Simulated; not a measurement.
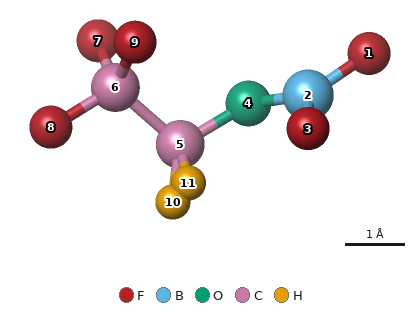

Fig. 1: The structure (ball-and-stick view, seen at a tilt; atoms are numbered from 1 in the order of the input). Bond lengths as drawn: B–F 1.31 to 1.32 Å, B–O 1.35 Å, C–C 1.52 Å, C–F 1.33 to 1.34 Å, C–H 1.09 to 1.28 Å, C–O 1.40 Å and H–H 0.42 Å.

# Run report: C$_{2}$H$_{2}$BF$_{5}$O, single-point calculation

- system: C$_{2}$H$_{2}$BF$_{5}$O, multiplicity 3
- method: UKS B3LYP5/STO-3G

Some settings of this run were made unusual or wrong on purpose. The geometry comes from this level: PBE0-D4/def2-TZVP. Figures and captions count atoms from 1; the log counts them from 0 in places.

**Input**
```yaml
crystal:
  periodic: [false, false, false]
  atoms:
    - {symbol: F, position_ang: [-2.020437, -1.573031, -1.739644]}
    - {symbol: B, position_ang: [-1.414782, -0.546817, -1.184308]}
    - {symbol: F, position_ang: [-2.114474, 0.547826, -0.931068]}
    - {symbol: O, position_ang: [-0.096890, -0.638687, -0.915646]}
    - {symbol: C, position_ang: [0.603674, 0.393814, -0.275517]}
    - {symbol: C, position_ang: [0.812182, 0.051050, 1.185555]}
    - {symbol: F, position_ang: [1.519451, -1.066501, 1.342373]}
    - {symbol: F, position_ang: [1.470218, 1.046689, 1.787789]}
    - {symbol: F, position_ang: [-0.354433, -0.115887, 1.816400]}
    - {symbol: H, position_ang: [0.376356, 1.649386, -0.323216]}
    - {symbol: H, position_ang: [0.076356, 1.349386, -0.323216]}
basis:
  gaussian: {orbitals: STO-3G, final_grid: {core_spheres: 8, valence_spheres: 7, degree: 23}}
magnetization: {spin_polarized: true, initial_magnetization: 2}
hamiltonian: {xc: {name: B3LYP5}}
output: {forces: true}
```

Hardware: 4 threads of Arm Neoverse V1, 23 GiB of memory available, shared host.

Command:
```bash
dft run in.yaml --threads 4 --pin off --events-out ev --progress --plain --max-ram 11315MiB
```

**Output**
```
Functional definition: B3LYP5
  name "B3LYP5"
  cite "Stephens, Devlin, Chabalowski & Frisch, J. Phys. Chem. 98, 11623 (1994) doi:10.1021/j100096a001"
  cite "Becke, Phys. Rev. A 38, 3098 (1988) doi:10.1103/PhysRevA.38.3098"
  cite "Lee, Yang & Parr, Phys. Rev. B 37, 785 (1988) doi:10.1103/PhysRevB.37.785"
  cite "Vosko, Wilk & Nusair, Can. J. Phys. 58, 1200 (1980) doi:10.1139/p80-159"
  parameter a0 = 0.2
  parameter ax = 0.72
  parameter ac = 0.81
  exchange = (1 - a0 - ax)*slater_x + ax*b88_x + a0*exact_x
  correlation = (1 - ac)*vwn5_c + ac*lyp_c
691 factors; integrals over basis functions are off by at most 4.3e-5 eV
mean field evaluation 1: about -18129.3064 eV, gradient 2.4e1 eV
mean field evaluation 2: about -18129.7500 eV, gradient 2.5e1 eV
mean field evaluation 4: about -18133.0233 eV, gradient 7.6e-1 eV
mean field evaluation 8: about -18133.0373 eV, gradient 4.4e-2 eV
mean field evaluation 16: about -18133.0373 eV, gradient 5.3e-5 eV
mean field -18133.03732740 eV, -666.3768307678 hartree, gradient 5.3e-5 eV, S^2 2.003358; 0 other end points of the search recorded, 0 dependent functions left out
the calculation of the forces begins
reference -18133.03745463 eV, -666.3768354434 hartree; 37, 35 occupied and 10, 12 virtual orbitals, 691 factors
Total energy: -18133.03745463 eV, -666.3768354434 hartree
Atom 0 at    -2.020437    -1.573031    -1.739644 Å, force    -0.309605    -0.906513    -0.415458 eV/Å
Atom 1 at    -1.414782    -0.546817    -1.184308 Å, force    -1.584091     0.497240    -0.535982 eV/Å
Atom 2 at    -2.114474     0.547826    -0.931068 Å, force    -0.346022     0.739228     0.324378 eV/Å
Atom 3 at    -0.096890    -0.638687    -0.915646 Å, force     2.617254    -1.995237    -0.285967 eV/Å
Atom 4 at     0.603674     0.393814    -0.275517 Å, force     3.872173   -20.527404    -0.672992 eV/Å
Atom 5 at     0.812182     0.051050     1.185555 Å, force     1.109713     0.804041    -2.026923 eV/Å
Atom 6 at     1.519451    -1.066501     1.342373 Å, force     2.397082    -4.033827     0.513920 eV/Å
Atom 7 at     1.470218     1.046689     1.787789 Å, force     2.090289     3.433382     2.013130 eV/Å
Atom 8 at    -0.354433    -0.115887     1.816400 Å, force    -4.154583    -0.512513     1.773227 eV/Å
Atom 9 at     0.376356     1.649386    -0.323216 Å, force    29.788525    45.347133    -0.364563 eV/Å
Atom 10 at     0.076356     1.349386    -0.323216 Å, force   -35.480735   -22.845530    -0.322771 eV/Å
Dipole moment:    -0.056943     0.145090    -0.060844 e Å
```

**What the run reported**

```csv
quantity,value
outcome,converged
total energy,−18133.0375 eV
⟨S²⟩,2.003
SCF solution under orbital rotations,stable
largest force (length of the vector),54.257 eV/Å
dipole moment,0.80 D
wall time,0.9 s (CPU time 3.1 s)
peak memory,0.7 GiB
```

A setting was made wrong on purpose: two atoms are placed far too close. The run converged all the same; its numbers are those of the faulty input and shouldn't be used.
